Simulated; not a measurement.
**Charge state +1 of V_Li in LiF (Fm-3m)**

One charge state (+1) of a vacancy in LiF (Fm-3m), run in a cell of 54 host atoms with 1 Li taken out.

Method: plane-wave PAW DFT, PBEsol and r2SCAN; relaxation and single points of a defect supercell at fixed charge in a uniform background.

## Step 1: Set-up

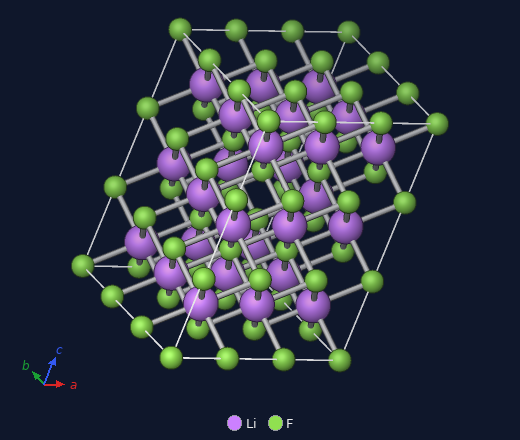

The starting structure, seen from a free direction (lithium purple, fluorine green). Bonds to atoms that aren't drawn are left out. Some periodic images of atoms are drawn too.

The cell holds 53 atoms: 26 Li and 27 F. Cell: a = 8.499 Å, b = 8.499 Å, c = 8.499 Å, α = 60.0°, β = 60.0°, γ = 60.0°. It derives from LiF (space group Fm-3m). Nearest the centre at fractional (0.667, 0.667, 0.333): F28 at 2.00 Å, F32 at 2.00 Å, F44 at 2.00 Å, F34 at 2.00 Å, F46 at 2.00 Å, F50 at 2.00 Å, Li13 at 2.83 Å, Li9 at 2.83 Å. The cell carries charge +1.

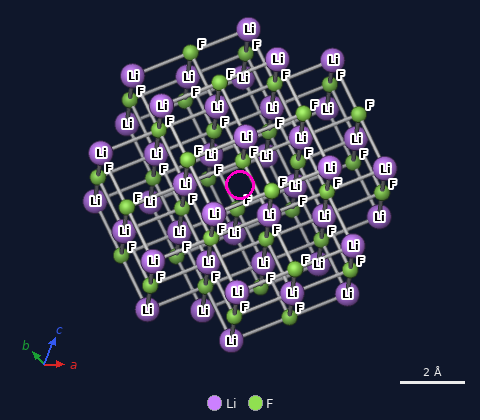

The atoms within 5 Å of the centre. A ring marks the centre wherever it is empty.

Screening for the image-charge correction: ε∞ = 2.09, ε0 = 9.46, from a response run on this crystal (DFPT, PBEsol) at that run's own cell.

The cell's shortest repeat is 8.5 Å.

## Step 2: Relaxation, PBEsol

Random displacements of about 0.05 Å break the site symmetry at the start, so that the relaxation can reach a distorted minimum if there is one. Forces are taken at one point at (¼, ¼, ¼). The cell holds 1 electron fewer than the neutral one, with a uniform background that keeps it neutral on the whole.

A first try with fixed occupations did not converge (80 cycles in all, 21 s). This run has a Fermi–Dirac width of 0.01 eV.

File qp1.relax_smeared/input.yaml:

```yaml
crystal:
  lattice:
    - [0.0, 6.00988155, 6.00988155]
    - [6.00988155, 0.0, 6.00988155]
    - [6.00988155, 6.00988155, 0.0]
  atoms:
    - { symbol: Li, position: [0.0, 0.0, 0.0] }
    - { symbol: F, position: [0.16666667, 0.16666667, 0.16666667] }
    - { symbol: Li, position: [0.0, 0.0, 0.33333333] }
    - { symbol: F, position: [0.16666667, 0.16666667, 0.5] }
    - { symbol: Li, position: [0.0, 0.0, 0.66666667] }
    - { symbol: F, position: [0.16666667, 0.16666667, 0.83333333] }
    - { symbol: Li, position: [0.0, 0.33333333, 0.0] }
    - { symbol: F, position: [0.16666667, 0.5, 0.16666667] }
    - { symbol: Li, position: [0.0, 0.33333333, 0.33333333] }
    - { symbol: F, position: [0.16666667, 0.5, 0.5] }
    - { symbol: Li, position: [0.0, 0.33333333, 0.66666667] }
    - { symbol: F, position: [0.16666667, 0.5, 0.83333333] }
    - { symbol: Li, position: [0.0, 0.66666667, 0.0] }
    - { symbol: F, position: [0.16666667, 0.83333333, 0.16666667] }
    - { symbol: Li, position: [0.0, 0.66666667, 0.33333333] }
    - { symbol: F, position: [0.16666667, 0.83333333, 0.5] }
    - { symbol: Li, position: [0.0, 0.66666667, 0.66666667] }
    - { symbol: F, position: [0.16666667, 0.83333333, 0.83333333] }
    - { symbol: Li, position: [0.33333333, 0.0, 0.0] }
    - { symbol: F, position: [0.5, 0.16666667, 0.16666667] }
    - { symbol: Li, position: [0.33333333, 0.0, 0.33333333] }
    - { symbol: F, position: [0.5, 0.16666667, 0.5] }
    - { symbol: Li, position: [0.33333333, 0.0, 0.66666667] }
    - { symbol: F, position: [0.5, 0.16666667, 0.83333333] }
    - { symbol: Li, position: [0.33333333, 0.33333333, 0.0] }
    - { symbol: F, position: [0.5, 0.5, 0.16666667] }
    - { symbol: Li, position: [0.33333333, 0.33333333, 0.33333333] }
    - { symbol: F, position: [0.5, 0.5, 0.5] }
    - { symbol: Li, position: [0.33333333, 0.33333333, 0.66666667] }
    - { symbol: F, position: [0.5, 0.5, 0.83333333] }
    - { symbol: Li, position: [0.33333333, 0.66666667, 0.0] }
    - { symbol: F, position: [0.5, 0.83333333, 0.16666667] }
    - { symbol: Li, position: [0.33333333, 0.66666667, 0.33333333] }
    - { symbol: F, position: [0.5, 0.83333333, 0.5] }
    - { symbol: Li, position: [0.33333333, 0.66666667, 0.66666667] }
    - { symbol: F, position: [0.5, 0.83333333, 0.83333333] }
    - { symbol: Li, position: [0.66666667, 0.0, 0.0] }
    - { symbol: F, position: [0.83333333, 0.16666667, 0.16666667] }
    - { symbol: Li, position: [0.66666667, 0.0, 0.33333333] }
    - { symbol: F, position: [0.83333333, 0.16666667, 0.5] }
    - { symbol: Li, position: [0.66666667, 0.0, 0.66666667] }
    - { symbol: F, position: [0.83333333, 0.16666667, 0.83333333] }
    - { symbol: Li, position: [0.66666667, 0.33333333, 0.0] }
    - { symbol: F, position: [0.83333333, 0.5, 0.16666667] }
    - { symbol: Li, position: [0.66666667, 0.33333333, 0.33333333] }
    - { symbol: F, position: [0.83333333, 0.5, 0.5] }
    - { symbol: Li, position: [0.66666667, 0.33333333, 0.66666667] }
    - { symbol: F, position: [0.83333333, 0.5, 0.83333333] }
    - { symbol: Li, position: [0.66666667, 0.66666667, 0.0] }
    - { symbol: F, position: [0.83333333, 0.83333333, 0.16666667] }
    - { symbol: F, position: [0.83333333, 0.83333333, 0.5] }
    - { symbol: Li, position: [0.66666667, 0.66666667, 0.66666667] }
    - { symbol: F, position: [0.83333333, 0.83333333, 0.83333333] }
  host:
    repeats: [3, 3, 3]
    atoms:
      - { symbol: Li, position: [0.0, 0.0, 0.0] }
      - { symbol: F, position: [0.5, 0.5, 0.5] }
total_charge: 1
basis:
  ecutwfc: 420
  xc_grid: 2
hamiltonian:
  xc: pbesol
  pseudopotentials: { kind: paw, paw: { folder: soft_1 }, xc_functional: pbe }
kpoints:
  mp_grid: { grid: [1, 1, 1], shift: [0.25, 0.25, 0.25] }
scf:
  occupations: { method: fermi_dirac, width: 0.01 }
  max_iter: 80
output:
  forces: true
  charged_corrections:
    epsilon: 2.09
    static_epsilon: 9.46
    defect_position: [0.666667, 0.666667, 0.333333]
relax:
  f_tol: 0.02
  max_steps: 80
  random_displacement: { amplitude: 0.05, seed: 2251 }
checkpoint:
  write: "../qp1.relax_smeared.run"
  compress: false
  write_wavefunctions: true
  write_every: 100000
```

On the command line:

```sh
$ dft run input.yaml --threads 4 --pin off --max-ram 7536MiB --backend cpu --events-out ev --progress --plain --runs-dir out
```

Numbers of over 12 decimals in the logs are rounded to 6 here.

Output:

```text
[... repeated set-up lines and file paths are left out, and long positions are rounded to six places ...]
Engine: dft, aarch64-unknown-linux-gnu
Pseudopotentials: kind: paw
Pseudopotential: Li, paw, valence charge 3, recommended cutoff 420 eV (normal), soft_1/Li.paw
Pseudopotential: F, paw, valence charge 7, recommended cutoff 420 eV (normal), soft_1/F.paw
Functional definition: PBEsol
  exchange = pbesol_x
  correlation = pbesol_c
Crystal: 53 atoms, lattice volume = 434.138 Å³
Basis set: ecut = 420 eV, 8441 PW (Γ), exchange–correlation on 120×120×120 points (8 copies of the dense FFT grid, shifted against one another)
Bands: 186, of which v1, the nominal top of the filled ones, is band 133 counted from 1 (132 counted from 0)
Symmetry: 1 space group operations
k-points: 1
Non-local potential: Li, projectors of the file, l = 0: 3, l = 1: 2, l = 2: 1
Non-local potential: F, projectors of the file, l = 0: 2, l = 1: 2, l = 2: 1
PAW form: soft (Blöchl's): semilocal exchange-correlation on the pseudo side does not see the compensation charge
PAW frozen core: F, regenerated for the run's functional, and the local potential with it (the file was generated under x = pbe(κ = 0.804, μ = 0.219515), c = pbe(β = 0.066725))
PAW one-centre angular grid: Li, 110 points (default); XC on 64 Gauss nodes
PAW one-centre angular grid: F, 110 points (default); XC on 64 Gauss nodes
Initial density: superposition of atomic densities (chi_scale 0.1, normalization cell, long waves kept (reshape's long-wave potential 0.22 eV rms))
Initial wavefunctions: pseudopotential atomic-orbital guess
Functional: x = pbesol(κ = 0.804, μ = 0.123457), c = pbesol(β = 0.046)
SCF iter   1: F=—  HF=-26966.853067 eV  |F-HF|=—  |Δ(HF+E_count)|=         —  Δρ=8.38e-2  dr2=2.58e1  ethr=3.10e-3  ⟨swp⟩=6.0  Hψ=827  notcnv=0  defer=20
preconditioner: auto → Resta (q_TF=auto, 2.514 Å⁻¹)  ε∞=2.8  [insulator: Δε(μ)=0.126 eV  Ē_g=19.351 eV  σ=0.010 eV  W_gap=1.00  n_scr=112 (ndim 8)  ℏωp=26.1 eV  f_vac=0.000  D(μ)=0.74/eV (n_scr^D=0)  ε∞_Penn≈2.8]
SCF iter   2: F=—  HF=-26967.392706 eV  |F-HF|=—  |Δ(HF+E_count)|=   5.40e-1  Δρ=6.90e-2  dr2=1.77e1  ethr=3.10e-3  ⟨swp⟩=2.0  Hψ=267  notcnv=0  defer=43
SCF iter   3: F=—  HF=-26967.694022 eV  |F-HF|=—  |Δ(HF+E_count)|=   3.01e-1  Δρ=4.68e-2  dr2=7.04e0  ethr=3.10e-3  ⟨swp⟩=2.0  Hψ=223  notcnv=0  defer=43
SCF iter   4: F=—  HF=-26967.982889 eV  |F-HF|=—  |Δ(HF+E_count)|=   2.89e-1  Δρ=6.51e-2  dr2=1.56e1  ethr=2.65e-3  ⟨swp⟩=2.0  Hψ=152  notcnv=0  defer=43
SCF iter   5: F=—  HF=-26967.898288 eV  |F-HF|=—  |Δ(HF+E_count)|=   8.46e-2  Δρ=3.70e-2  dr2=6.59e0  ethr=2.65e-3  ⟨swp⟩=2.0  Hψ=152  notcnv=0  defer=43
SCF iter   6: F=—  HF=-26967.693436 eV  |F-HF|=—  |Δ(HF+E_count)|=   2.05e-1  Δρ=2.64e-2  dr2=2.81e0  ethr=2.48e-3  ⟨swp⟩=1.0  Hψ=214  notcnv=0  defer=43
SCF iter   7: F=—  HF=-26967.581639 eV  |F-HF|=—  |Δ(HF+E_count)|=   1.12e-1  Δρ=3.55e-2  dr2=5.64e0  ethr=1.06e-3  ⟨swp⟩=1.0  Hψ=143  notcnv=0  defer=43
SCF iter   8: F=—  HF=-26967.500613 eV  |F-HF|=—  |Δ(HF+E_count)|=   8.10e-2  Δρ=3.64e-2  dr2=5.66e0  ethr=1.06e-3  ⟨swp⟩=1.0  Hψ=143  notcnv=0  defer=43
SCF iter   9: F=—  HF=-26967.444552 eV  |F-HF|=—  |Δ(HF+E_count)|=   5.61e-2  Δρ=2.70e-2  dr2=3.43e0  ethr=1.06e-3  ⟨swp⟩=1.0  Hψ=143  notcnv=0  defer=43
SCF iter  10: F=—  HF=-26967.410445 eV  |F-HF|=—  |Δ(HF+E_count)|=   3.41e-2  Δρ=1.94e-2  dr2=9.82e-1  ethr=1.06e-3  ⟨swp⟩=1.0  Hψ=143  notcnv=0  defer=43
SCF iter  11: F=—  HF=-26967.363844 eV  |F-HF|=—  |Δ(HF+E_count)|=   4.66e-2  Δρ=1.33e-2  dr2=6.11e-1  ethr=3.69e-4  ⟨swp⟩=1.0  Hψ=214  notcnv=0  defer=43
SCF iter  12: F=—  HF=-26967.353283 eV  |F-HF|=—  |Δ(HF+E_count)|=   1.06e-2  Δρ=1.70e-2  dr2=9.53e-1  ethr=2.30e-4  ⟨swp⟩=2.0  Hψ=144  notcnv=0  defer=43
SCF iter  13: F=—  HF=-26967.331894 eV  |F-HF|=—  |Δ(HF+E_count)|=   2.14e-2  Δρ=8.59e-3  dr2=3.53e-1  ethr=2.30e-4  ⟨swp⟩=1.0  Hψ=143  notcnv=0  defer=43
SCF iter  14: F=—  HF=-26967.325032 eV  |F-HF|=—  |Δ(HF+E_count)|=   6.86e-3  Δρ=8.18e-3  dr2=3.02e-1  ethr=1.33e-4  ⟨swp⟩=1.0  Hψ=143  notcnv=0  defer=43
SCF iter  15: F=—  HF=-26967.320639 eV  |F-HF|=—  |Δ(HF+E_count)|=   4.39e-3  Δρ=6.80e-3  dr2=2.08e-1  ethr=1.13e-4  ⟨swp⟩=1.0  Hψ=143  notcnv=0  defer=43
SCF iter  16: F=—  HF=-26967.315355 eV  |F-HF|=—  |Δ(HF+E_count)|=   5.28e-3  Δρ=4.86e-3  dr2=8.46e-2  ethr=7.84e-5  ⟨swp⟩=1.0  Hψ=143  notcnv=0  defer=43
SCF iter  17: F=—  HF=-26967.309221 eV  |F-HF|=—  |Δ(HF+E_count)|=   6.13e-3  Δρ=2.36e-3  dr2=1.41e-2  ethr=3.18e-5  ⟨swp⟩=2.0  Hψ=151  notcnv=0  defer=43
SCF iter  18: F=—  HF=-26967.308471 eV  |F-HF|=—  |Δ(HF+E_count)|=   7.50e-4  Δρ=1.55e-3  dr2=8.58e-3  ethr=5.32e-6  ⟨swp⟩=1.0  Hψ=143  notcnv=0  defer=43
SCF iter  19: F=—  HF=-26967.308617 eV  |F-HF|=—  |Δ(HF+E_count)|=   1.46e-4  Δρ=9.11e-4  dr2=3.42e-3  ethr=3.23e-6  ⟨swp⟩=1.0  Hψ=186  notcnv=0  defer=43
SCF iter  20: F=—  HF=-26967.308520 eV  |F-HF|=—  |Δ(HF+E_count)|=   9.72e-5  Δρ=4.64e-4  dr2=1.06e-3  ethr=1.29e-6  ⟨swp⟩=1.0  Hψ=143  notcnv=0  defer=43
SCF iter  21: F=—  HF=-26967.308507 eV  |F-HF|=—  |Δ(HF+E_count)|=   1.33e-5  Δρ=3.00e-4  dr2=3.61e-4  ethr=3.98e-7  ⟨swp⟩=1.0  Hψ=143  notcnv=0  defer=43
SCF iter  22: F=—  HF=-26967.308500 eV  |F-HF|=—  |Δ(HF+E_count)|=   6.99e-6  Δρ=2.71e-4  dr2=3.58e-4  ethr=1.36e-7  ⟨swp⟩=1.0  Hψ=143  notcnv=0  defer=43
SCF iter  23: F=—  HF=-26967.308491 eV  |F-HF|=—  |Δ(HF+E_count)|=   8.53e-6  Δρ=1.49e-4  dr2=1.00e-4  ethr=1.35e-7  ⟨swp⟩=1.0  Hψ=143  notcnv=0  defer=43
SCF iter  24: F=—  HF=-26967.308489 eV  |F-HF|=—  |Δ(HF+E_count)|=   2.62e-6  Δρ=1.11e-4  dr2=6.71e-5  ethr=3.77e-8  ⟨swp⟩=1.0  Hψ=143  notcnv=0  defer=43
SCF iter  25: F=—  HF=-26967.308487 eV  |F-HF|=—  |Δ(HF+E_count)|=   1.83e-6  Δρ=5.47e-5  dr2=1.43e-5  ethr=2.52e-8  ⟨swp⟩=1.0  Hψ=143  notcnv=0  defer=43
SCF iter  26: F=—  HF=-26967.308486 eV  |F-HF|=—  |Δ(HF+E_count)|=   5.88e-7  Δρ=4.53e-5  dr2=1.01e-5  ethr=3.76e-9  ⟨swp⟩=3.0  Hψ=365  notcnv=0
SCF iter  27: F=-26967.308484 eV  HF=-26967.308486 eV  |F-HF|=1.83e-6  |Δ(HF+E_count)|=   2.87e-7  Δρ=2.04e-5  dr2=1.97e-6  ethr=3.76e-9  ⟨swp⟩=2.0  Hψ=321  notcnv=0
SCF 1 converged in 27 iterations: F = -26967.308484 eV  dr2 = 1.97e-6
  greatest PAW one-centre occupation: 1.000 electrons in one spin orbital (limit 2), on the Li atom at site 26 (counted from 0), in its partial waves of l = 0
relax step   1: F+E_penalty+E_count = -26967.30848434 eV  Δ(F+E_penalty+E_count) = +0.000e0 eV  max|allowed force component| = 5.719e-1 eV/Å  Δτ_max = 0.0000 Å  (27 SCF iters, dr2 threshold 1.00e-5 eV, accepted)
[... the SCF cycles and remarks between the steps are left out from here to the last step ...]
relax step   2: F+E_penalty+E_count = -26967.61409869 eV  Δ(F+E_penalty+E_count) = -3.056e-1 eV  max|allowed force component| = 3.185e-1 eV/Å  Δτ_max = 0.0683 Å  (12 SCF iters, dr2 threshold 2.04e-5 eV, accepted)
relax step   3: F+E_penalty+E_count = -26967.81733117 eV  Δ(F+E_penalty+E_count) = -2.032e-1 eV  max|allowed force component| = 3.773e-2 eV/Å  Δτ_max = 0.0806 Å  (12 SCF iters, dr2 threshold 6.34e-6 eV, accepted)
relax step   4: F+E_penalty+E_count = -26967.81931576 eV  Δ(F+E_penalty+E_count) = -1.985e-3 eV  max|allowed force component| = 2.526e-2 eV/Å  Δτ_max = 0.0143 Å  (13 SCF iters, accepted)
SCF iter   1: F=—  HF=-26967.819567 eV  |F-HF|=—  |Δ(HF+E_count)|=         —  Δρ=2.24e-3  dr2=2.59e-2  ethr=3.34e-5  ⟨swp⟩=5.0  Hψ=382  notcnv=0  defer=37
SCF iter   2: F=—  HF=-26967.819488 eV  |F-HF|=—  |Δ(HF+E_count)|=   7.87e-5  Δρ=9.21e-4  dr2=1.51e-3  ethr=9.73e-6  ⟨swp⟩=1.0  Hψ=214  notcnv=0  defer=43
SCF iter   3: F=—  HF=-26967.819437 eV  |F-HF|=—  |Δ(HF+E_count)|=   5.11e-5  Δρ=5.82e-4  dr2=2.31e-3  ethr=5.67e-7  ⟨swp⟩=1.0  Hψ=143  notcnv=0  defer=43
SCF iter   4: F=—  HF=-26967.819356 eV  |F-HF|=—  |Δ(HF+E_count)|=   8.08e-5  Δρ=3.03e-4  dr2=5.10e-4  ethr=5.67e-7  ⟨swp⟩=1.0  Hψ=143  notcnv=0  defer=43
SCF iter   5: F=—  HF=-26967.819310 eV  |F-HF|=—  |Δ(HF+E_count)|=   4.62e-5  Δρ=2.12e-4  dr2=1.98e-4  ethr=1.92e-7  ⟨swp⟩=1.0  Hψ=143  notcnv=0  defer=43
SCF iter   6: F=—  HF=-26967.819285 eV  |F-HF|=—  |Δ(HF+E_count)|=   2.53e-5  Δρ=7.87e-5  dr2=3.82e-5  ethr=7.46e-8  ⟨swp⟩=1.0  Hψ=143  notcnv=0  defer=43
SCF iter   7: F=—  HF=-26967.819643 eV  |F-HF|=—  |Δ(HF+E_count)|=   3.58e-4  Δρ=4.80e-5  dr2=7.64e-6  ethr=1.44e-8  ⟨swp⟩=1.0  Hψ=143  notcnv=0  defer=43
SCF iter   8: F=—  HF=-26967.819643 eV  |F-HF|=—  |Δ(HF+E_count)|=   5.48e-9  Δρ=2.35e-5  dr2=2.00e-6  ethr=2.87e-9  ⟨swp⟩=1.0  Hψ=143  notcnv=0  defer=43
SCF iter   9: F=—  HF=-26967.819643 eV  |F-HF|=—  |Δ(HF+E_count)|=   8.71e-8  Δρ=1.25e-5  dr2=5.15e-7  ethr=7.54e-10  ⟨swp⟩=1.0  Hψ=143  notcnv=0  defer=43
SCF iter  10: F=—  HF=-26967.819643 eV  |F-HF|=—  |Δ(HF+E_count)|=   4.80e-8  Δρ=1.39e-5  dr2=4.42e-7  ethr=1.94e-10  ⟨swp⟩=1.0  Hψ=143  notcnv=0  defer=43
SCF iter  11: F=—  HF=-26967.819643 eV  |F-HF|=—  |Δ(HF+E_count)|=   1.29e-8  Δρ=5.11e-6  dr2=1.81e-7  ethr=1.66e-10  ⟨swp⟩=1.0  Hψ=143  notcnv=0  defer=43
SCF iter  12: F=-26967.819643 eV  HF=-26967.819643 eV  |F-HF|=9.73e-9  |Δ(HF+E_count)|=   1.28e-8  Δρ=2.00e-6  dr2=2.73e-8  ethr=3.76e-11  ⟨swp⟩=3.0  Hψ=403  notcnv=0
SCF 5 converged in 12 iterations: F = -26967.819643 eV  dr2 = 2.73e-8
relax step   5: F+E_penalty+E_count = -26967.81964342 eV  Δ(F+E_penalty+E_count) = -3.277e-4 eV  max|allowed force component| = 1.506e-2 eV/Å  Δτ_max = 0.0067 Å  (12 SCF iters, accepted)
NSCF: frozen V_eff on 1 k-points
the band table was solved once a step of the walk had ended and its energy, with any forces and stress, was formed, with the checks that follow a solve (833 applications of the Hamiltonian). They found nothing against the state; [...]
SCF converged after 12 iterations
Free energy (F): -26967.819643 eV
Harris-Foulkes:  -26967.819643 eV  (|F-HF|=9.73e-9)
Internal energy: -26967.790325 eV  (E = F + TS)
E sigma→0 (E₀):  -26967.804984 eV
Entropy (-TS):   -0.029318 eV (-0.553 meV/atom)
Fermi energy:    0.687195 eV
--- Per-component energies (eV) ---
  E_band       = -3131.883916
  E_kinetic    = 5781.717245
  E_local      = -17592.204201  (includes V_loc(G=0)·N_el)
  E_nonlocal   = 1858.986551
  E_hartree    = 6086.452302
  E_xc         = -2294.248013
  E_vxc        = -2963.241163  (∫ρ·V_xc dr)
  E_paw        = -5936.830830  (= ΣΔE_a)
  E_vpaw       = -2390.073450  (= ΣTr[D̂ρ^β])
  E_aug_tail   = 0.026119  (compensation charges beyond the density's cutoff)
  E_ewald      = -14872.835449
  E_core_change = 1.145952  (= ΣΔE_core)
  E_smearing   = -0.029318  (= −TS)
  E_closure    = 0.000000  (closes the sum)
  E_deformation_potential = 15.405512  (in the stress; not in F)
  Σ components = -26967.819643   (vs F -26967.819643, Δ=0.00e0)
--- Forces (eV/Å), atoms counted from 1 ---
  atom   1  Li     0.00205327     0.00192843    -0.01506388
  atom   2  F     -0.00281782    -0.00261602    -0.00015253
  [... 25 atoms left out ...]
  atom  28  F      0.00048073    -0.00027176    -0.00431320
  [... 3 atoms left out ...]
  atom  32  F      0.00021653    -0.00459540    -0.00030656
  [... 1 atom left out ...]
  atom  34  F      0.00557758     0.00147057     0.00090572
  atom  35  Li     0.00139186     0.00063910    -0.00188836
  [... 8 atoms left out ...]
  atom  44  F     -0.00437226    -0.00051331     0.00058664
  atom  45  Li    -0.00374004     0.00303846    -0.00368652
  atom  46  F      0.00178371     0.00611425     0.00044852
  atom  47  Li     0.00044518     0.00155483    -0.00212973
  [... 2 atoms left out ...]
  atom  50  F      0.00109587     0.00029110     0.00541730
  [... 1 atom left out ...]
  atom  52  Li     0.00350433     0.00322278    -0.00410589
  [... 1 atom left out ...]
  max |Σ_I F_I| component: 3.89e-5 eV/Å
--- Charged-cell corrections in eV (Makov–Payne, q = +1.000 e, ε = 9.460) ---
  F (periodic)     = -26967.819643  (uncorrected; the corrections below are reported, never added to it)
  E_corr1          = +0.290309  (monopole, q²α_M/2εL)
  F Makov-Payne    = -26967.529334  (F + E_corr1; no measured alignment; for a localised charge, not one spread in a band: unchecked)
  no potential alignment in this run, which stands beside a crystal: run the host's input off dft write-host-input, and read the two finished runs by dft place-levels (neither reads a slab, a wire or a sheet, whose cell leaves a vacuum)
--- Band table (eV) ---
  k-point 0: bands = ["-39.3361", "-39.3249", "-39.3074", "-39.3072", [... 178 left out ...] "17.9957", "18.3456", "18.3457", "18.5005"]
--- Relaxed structure (5 steps of the walk, 5 accepted, 0 SCFs on fresh bases) ---
  F+E_penalty+E_count = -26967.81964342 eV   max|allowed force component| = 1.506e-2 eV/Å
  atoms:
    - { symbol: Li, position: [0.003804, 0.002207, -0.003329] }
    - { symbol: F, position: [0.168276, 0.166653, 0.164295] }
    [... 25 atoms left out ...]
    - { symbol: F, position: [0.492855, 0.491204, 0.506887] }
    [... 3 atoms left out ...]
    - { symbol: F, position: [0.492874, 0.842197, 0.155910] }
    [... 1 atom left out ...]
    - { symbol: F, position: [0.492564, 0.841928, 0.506594] }
    - { symbol: Li, position: [0.342335, 0.666590, 0.657106] }
    [... 8 atoms left out ...]
    - { symbol: F, position: [0.843822, 0.491234, 0.155922] }
    - { symbol: Li, position: [0.668269, 0.339167, 0.331333] }
    - { symbol: F, position: [0.843544, 0.490955, 0.506572] }
    - { symbol: Li, position: [0.668229, 0.340707, 0.657118] }
    [... 2 atoms left out ...]
    - { symbol: F, position: [0.843567, 0.841939, 0.155623] }
    [... 1 atom left out ...]
    - { symbol: Li, position: [0.668155, 0.666520, 0.658661] }
    [... 1 atom left out ...]
```

The job ended after 31 s (4 threads of Arm Neoverse V1, shared host; peak memory 0.78 GiB).

(Continued in part 2 of 2.)

[Logs are printed without paths, hosts, clocks, repeated set-up lines and the standing remarks that a program may print on its own settings, such as how far it seeks lower states.]

[Hosts, paths, dates, database ids (printed as entryN), source tags and the programs' standing remarks are cut or masked in the printed files.]

[A defect's name tells the site on which it was built; relaxed atoms can leave that site.]

[For some hosts the program warned that the k-mesh of the response run may be too coarse for force constants and the static dielectric constant; such warnings are not shown here.]
